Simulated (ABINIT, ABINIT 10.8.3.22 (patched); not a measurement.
## A GW chain in ABINIT: NbAgO3 (Pm-3m)

How does a plane-wave GW calculation on NbAgO3 (Pm-3m) run from the first input to the gap?

Calculated with ABINIT 10.8.3.22 (patched build); LDA and many-body steps on it, plane waves.

### 1. The structure

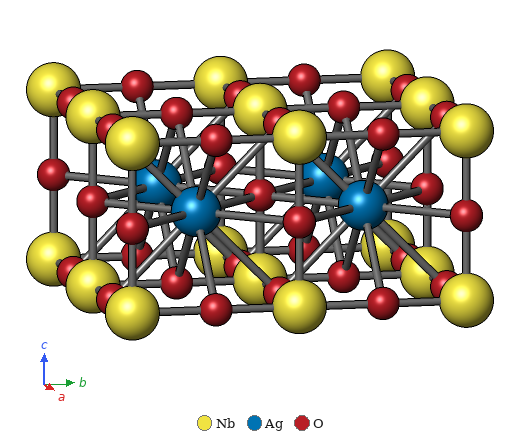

Start, viewed slightly off an axis; niobium yellow, silver blue, oxygen red. 2×2×1 cells are drawn. Some periodic images of atoms are drawn too.

Structure file:

```cif
data_structure
_symmetry_space_group_name_H-M 'P 1'
_symmetry_Int_Tables_number 1
_cell_length_a 4.0240
_cell_length_b 4.0240
_cell_length_c 4.0240
_cell_angle_alpha 90.000
_cell_angle_beta 90.000
_cell_angle_gamma 90.000
_cell_volume 65.16
loop_
_atom_site_label
_atom_site_type_symbol
_atom_site_fract_x
_atom_site_fract_y
_atom_site_fract_z
_atom_site_occupancy
Nb1 Nb 0.00000 0.00000 0.00000 1
Ag2 Ag 0.50000 0.50000 0.50000 1
O3 O 0.50000 0.00000 0.00000 1
O4 O 0.00000 0.50000 0.00000 1
O5 O 0.00000 0.00000 0.50000 1
```

The cell and positions are those that the Materials Project relaxed with its own functionals (PBE, PBE+U or r2SCAN), kept fixed.

### 2. Ground state

This step: ABINIT 10.8.3.22 (patched build); DFT, LDA, plane waves, norm-conserving pseudopotentials.

The ground-state density comes first.

run.abi

```
acell 3*1.0 Angstrom
rprim 
  4.023986000000 0.000000000000 0.000000000000
  0.000000000000 4.023986000000 0.000000000000
  0.000000000000 0.000000000000 4.023986000000
ntypat 3
znucl 41 47 8
natom 5
typat 1 2 3 3 3
xred 
  0.000000000000 0.000000000000 0.000000000000
  0.500000000000 0.500000000000 0.500000000000
  0.500000000000 0.000000000000 0.000000000000
  0.000000000000 0.500000000000 0.000000000000
  0.000000000000 0.000000000000 0.500000000000
pp_dirpath "pseudos"
pseudos "Nb.upf, Ag.upf, O.upf"
ecut 39
ngkpt 6 6 6
nshiftk 1
shiftk 0 0 0
kptopt 1
chksymbreak 0
nband 31
occopt 1
tolvrs 1e-10
nstep 60
prtwf 0
optforces 0
optstress 0
indata_prefix "in"
outdata_prefix "out"
tmpdata_prefix "tmp"
```

Launch:

```bash
$ abinit run.abi > log
```

Numbers of over 12 decimals in the logs are rounded to 6 here.

What it wrote:

```text
.Version 10.8.3.22 of ABINIT. v10.8.2 released Aug 2026.

 Symmetries : space group Pm -3 m (#221); Bravais cP (primitive cubic)
================================================================================
 Values of the parameters that define the memory need of the present run
     intxc =       0    ionmov =       0      iscf =       7    lmnmax =       6
     lnmax =       6     mgfft =      45  mpssoang =       3    mqgrid =    3001
     natom =       5  nloc_mem =       1    nspden =       1   nspinor =       1
    nsppol =       1      nsym =      48    n1xccc =    2501    ntypat =       3
    occopt =       1   xclevel =       1
-    mband =          31        mffmem =           1         mkmem =          20
       mpw =        5141          nfft =       91125          nkpt =          20
================================================================================
  Rough estimation (10% accuracy) of disk space for files :
================================================================================

--------------------------------------------------------------------------------
------------- Echo of variables that govern the present computation ------------
--------------------------------------------------------------------------------
 -outvars: echo values of preprocessed input variables --------
            acell      1.8897261259E+00  1.8897261259E+00  1.8897261259E+00 Bohr

      chksymbreak           0
             ecut      3.90000000E+01 Hartree
-          fftalg         112

              ixc       -1012
              kpt      0.00000000E+00  0.00000000E+00  0.00000000E+00
                       1.66666667E-01  0.00000000E+00  0.00000000E+00
                       3.33333333E-01  0.00000000E+00  0.00000000E+00
                       5.00000000E-01  0.00000000E+00  0.00000000E+00
                       1.66666667E-01  1.66666667E-01  0.00000000E+00
                       3.33333333E-01  1.66666667E-01  0.00000000E+00
                       5.00000000E-01  1.66666667E-01  0.00000000E+00
                       3.33333333E-01  3.33333333E-01  0.00000000E+00
                       5.00000000E-01  3.33333333E-01  0.00000000E+00
   [... 9 further rows ...]
                       5.00000000E-01  5.00000000E-01  3.33333333E-01
                       5.00000000E-01  5.00000000E-01  5.00000000E-01
         kptrlatt        6    0    0      0    6    0      0    0    6
          kptrlen      4.56253888E+01
P           mkmem          20
            natom           5
            nband          31
            ngfft          45      45      45
             nkpt          20
            nstep          60
             nsym          48
           ntypat           3
              occ      2.000000  2.000000  2.000000  2.000000  2.000000  2.000000
                       2.000000  2.000000  2.000000  2.000000  2.000000  2.000000
                       2.000000  2.000000  2.000000  2.000000  2.000000  2.000000
                       2.000000  2.000000  2.000000  2.000000  2.000000  2.000000
                       2.000000  0.000000  0.000000  0.000000  0.000000  0.000000
                       0.000000
        optforces           0
        optstress           0
            prtwf           0
            rprim      4.0239860000E+00  0.0000000000E+00  0.0000000000E+00
[...]
spgroup         221

           tolvrs      1.00000000E-10

             xred      0.0000000000E+00  0.0000000000E+00  0.0000000000E+00
[...]
znucl       41.00000   47.00000    8.00000

================================================================================

 chkinp: Checking input parameters for consistency.

================================================================================
== DATASET  1 ==================================================================
-   mpi_nproc: 1, omp_nthreads: -1 (-1 if OMP is not activated)

--- !DatasetInfo
iteration_state: {dtset: 1, }
dimensions: {natom: 5, nkpt: 20, mband: 31, nsppol: 1, nspinor: 1, nspden: 1, mpw: 5141, }
cutoff_energies: {ecut:  39.0, pawecutdg:  -1.0, }
electrons: {nelect:   5.00000000E+01, charge:   0.00000000E+00, occopt:   1.00000000E+00, tsmear:   1.00000000E-02, }

 Real(R)+Recip(G) space primitive vectors, cartesian coordinates (Bohr,Bohr^-1):
 R(1)=  7.6042315  0.0000000  0.0000000  G(1)=  0.1315057  0.0000000  0.0000000
 R(2)=  0.0000000  7.6042315  0.0000000  G(2)=  0.0000000  0.1315057  0.0000000
 R(3)=  0.0000000  0.0000000  7.6042315  G(3)=  0.0000000  0.0000000  0.1315057
 Unit cell volume ucvol=  4.3970964E+02 bohr^3
 Angles (23,13,12)=  9.00000000E+01  9.00000000E+01  9.00000000E+01 degrees

 getcut: wavevector=  0.0000  0.0000  0.0000  ngfft=  45  45  45
         ecut(hartree)=     39.000   => boxcut(ratio)=   2.05826

--- Pseudopotential description ------------------------------------------------
- Nb Generated using ONCVPSP code by D. R. Hamann
- 41.00000  13.00000  180309                  znucl, zion, pspdat
12 -1012 2 -1 1640                            pspcod,pspxc,lmax,lloc,mmax
     nproj     2     2     2
  pspatm : epsatm=   15.61732872
         --- l  ekb(1:nproj) -->
[...]
pspatm: atomic psp has been read  and splines computed

- Ag Generated using ONCVPSP code by D. R. Hamann
- 47.00000  19.00000  180309                  znucl, zion, pspdat
12 -1012 2 -1 1484                            pspcod,pspxc,lmax,lloc,mmax
     nproj     2     2     2
  pspatm : epsatm=   27.75151743
         --- l  ekb(1:nproj) -->
[...]
pspatm: atomic psp has been read  and splines computed

- O Generated using ONCVPSP code by D. R. Hamann
-  8.00000   6.00000  201201                  znucl, zion, pspdat
12 -1012 2 -1 926                             pspcod,pspxc,lmax,lloc,mmax
     nproj     2     2     1
  pspatm : epsatm=    6.27558587
         --- l  ekb(1:nproj) -->
[...]
2   -1.033686
 pspatm: atomic psp has been read  and splines computed

   3.10978019E+03                                ecore*ucvol(ha*bohr**3)
--------------------------------------------------------------------------------

_setup2: Arith. and geom. avg. npw (full set) are    5112.764    5112.742

================================================================================

--- !BeginCycle
iteration_state: {dtset: 1, }
solver: {iscf: 7, nstep: 60, nline: 4, wfoptalg: 0, }
tolerances: {tolvrs: 1.00E-10, }

     iter   Etot(hartree)      deltaE(h)  residm     vres2
 ETOT  1  -265.97125285407    -2.660E+02 1.945E-01 2.693E+03
 ETOT  2  -262.75320684493     3.218E+00 7.180E-02 1.302E+04
 ETOT  3  -266.82880093602    -4.076E+00 2.713E-02 5.492E+02
 ETOT  4  -266.89221318789    -6.341E-02 4.125E-02 2.596E+02
 ETOT  5  -266.90266980823    -1.046E-02 2.274E-03 1.881E+02
 ETOT  6  -266.93848040897    -3.581E-02 3.170E-03 8.169E+00
 ETOT  7  -266.94079829122    -2.318E-03 6.980E-04 1.218E-01
 ETOT  8  -266.94076231891     3.597E-05 3.363E-04 2.705E-01
 ETOT  9  -266.94080905058    -4.673E-05 2.226E-04 4.209E-03
 ETOT 10  -266.94080966346    -6.129E-07 1.847E-04 6.937E-05
 ETOT 11  -266.94080968771    -2.425E-08 1.158E-04 1.345E-07
 ETOT 12  -266.94080968771     1.023E-12 9.114E-05 2.716E-07
 ETOT 13  -266.94080968777    -5.423E-11 5.667E-05 8.144E-10
 ETOT 14  -266.94080968777    -7.049E-12 4.442E-05 9.082E-13

 At SCF step   14       vres2   =  9.08E-13 < tolvrs=  1.00E-10 =>converged.

--- !ResultsGS
iteration_state: {dtset: 1, }
comment   : Summary of ground state results
lattice_vectors:
- [  7.6042315,   0.0000000,   0.0000000, ]
- [  0.0000000,   7.6042315,   0.0000000, ]
- [  0.0000000,   0.0000000,   7.6042315, ]
lattice_lengths: [   7.60423,    7.60423,    7.60423, ]
lattice_angles: [ 90.000,  90.000,  90.000, ] # degrees, (23, 13, 12)
lattice_volume:   4.3970964E+02
convergence: {deltae: -7.049E-12, res2:  9.082E-13, residm:  4.442E-05, diffor:  0.000E+00, }
etotal    :  -2.66940810E+02
entropy   :   0.00000000E+00
fermie    :   2.14156995E-01
cartesian_stress_tensor: null
pressure_GPa: null
xred      :
- [  0.0000E+00,   0.0000E+00,   0.0000E+00, Nb]
- [  5.0000E-01,   5.0000E-01,   5.0000E-01, Ag]
- [  5.0000E-01,   0.0000E+00,   0.0000E+00,  O]
- [  0.0000E+00,   5.0000E-01,   0.0000E+00,  O]
- [  0.0000E+00,   0.0000E+00,   5.0000E-01,  O]
cartesian_forces: null
force_length_stats: {min: null, max: null, mean: null, }

 Integrated electronic density in atomic spheres:
 ------------------------------------------------
 Atom  Sphere_radius  Integrated_density
[...]
================================================================================

 ----iterations are completed or convergence reached----

 Mean square residual over all n,k,spin=   12.099E-08; max=  44.418E-06
 reduced coordinates (array xred) for    5 atoms
       0.000000000000      0.000000000000      0.000000000000
       0.500000000000      0.500000000000      0.500000000000
       0.500000000000      0.000000000000      0.000000000000
       0.000000000000      0.500000000000      0.000000000000
       0.000000000000      0.000000000000      0.500000000000
 rms dE/dt=  0.0000E+00; max dE/dt=  0.0000E+00; dE/dt below (all hartree)
    1       0.000000000000      0.000000000000      0.000000000000
    2       0.000000000000      0.000000000000      0.000000000000
    3       0.000000000000      0.000000000000      0.000000000000
    4       0.000000000000      0.000000000000      0.000000000000
    5       0.000000000000      0.000000000000      0.000000000000

 cartesian coordinates (angstrom) at end:
    1      0.000000     0.000000     0.000000
    2      2.011993     2.011993     2.011993
    3      2.011993     0.000000     0.000000
    4      0.000000     2.011993     0.000000
    5      0.000000     0.000000     2.011993
 length scales=  1.889726125908  1.889726125908  1.889726125908 bohr
              =  1.000000000000  1.000000000000  1.000000000000 angstroms
 prteigrs : about to open file out_EIG
 Fermi (or HOMO) energy (hartree) =   0.21416   Average Vxc (hartree)=  -0.44038
 Eigenvalues (hartree) for nkpt=  20  k points:
 kpt#   1, nband= 31, wtk=  0.00463, kpt=  0.0000  0.0000  0.0000 (reduced coord)
  -3.05157   -1.81064   -1.71387   -1.71387   -1.71387   -0.93303   -0.93303   -0.93303
  -0.41798   -0.39664   -0.39664    0.10770    0.10770    0.10770    0.15233    0.15233
   0.15515    0.15515    0.15515    0.16501    0.16501    0.16501    0.17375    0.17375
   0.17375    0.26780    0.26780    0.26780    0.26939    0.39725    0.39725
 prteigrs : prtvol=0 or 1, do not print more k-points.

--- !EnergyTerms
iteration_state     : {dtset: 1, }
comment             : Components of total free energy in Hartree
kinetic             :  1.03861638310257E+02
hartree             :  6.19266877515894E+01
xc                  : -4.82323477290264E+01
Ewald energy        : -1.82498249002306E+02
psp_core            :  7.07234938100159E+00
local_psp           : -2.06635366149740E+02
non_local_psp       : -2.43552224954869E+00
total_energy        : -2.66940809687773E+02
total_energy_eV     : -7.26382947722889E+03
band_energy         : -2.43342393724161E+01

== END DATASET(S) ==============================================================
================================================================================

 -outvars: echo values of variables after computation  --------
           etotal     -2.6694080969E+02
            nband          31
             nkpt          20
          spgroup         221
 [... the other variables as echoed above ...]

 Calculation completed.
```

Run time: 2.6 min. Hardware: 1 MPI rank of Arm Neoverse V1, shared host; peak memory 0.11 GiB.

This step gave:

| Item | Value |
| --- | --- |
| total energy | -7263.8295 eV |
| gap | 1.309 eV |
| k of the valence top | 0.5, 0.5, 0 |
| k of the conduction bottom | 0.5, 0, 0 |
| least direct gap | 1.513 eV |

The gap is indirect, with the least direct gap 0.20 eV higher.

(Continued in part 2 of 3.)

[Paths, hosts, dates, memory and timing lines, banners, echoed tables and standing remarks are left out of the program output.]

[Logs are printed without paths, hosts, clocks, repeated set-up lines and the standing remarks that a program may print on its own settings, such as how far it seeks lower states.]

[Runs of the session that timed out or met a known fault of the program may be left out.]

[Hosts, paths, dates, database ids (printed as entryN), source tags and the programs' standing remarks are cut or masked in the printed files.]

[G0W0 gaps are taken among the corrected bands and points alone; a level outside them can change the order at an edge.]

[Where the unnamed code stands beside ABINIT at settings called matched, ABINIT's density can come from a denser mesh and the files from another edition; pairs whose starting gaps differed by over 0.03 eV were left out, so agreement reads better than it is.]
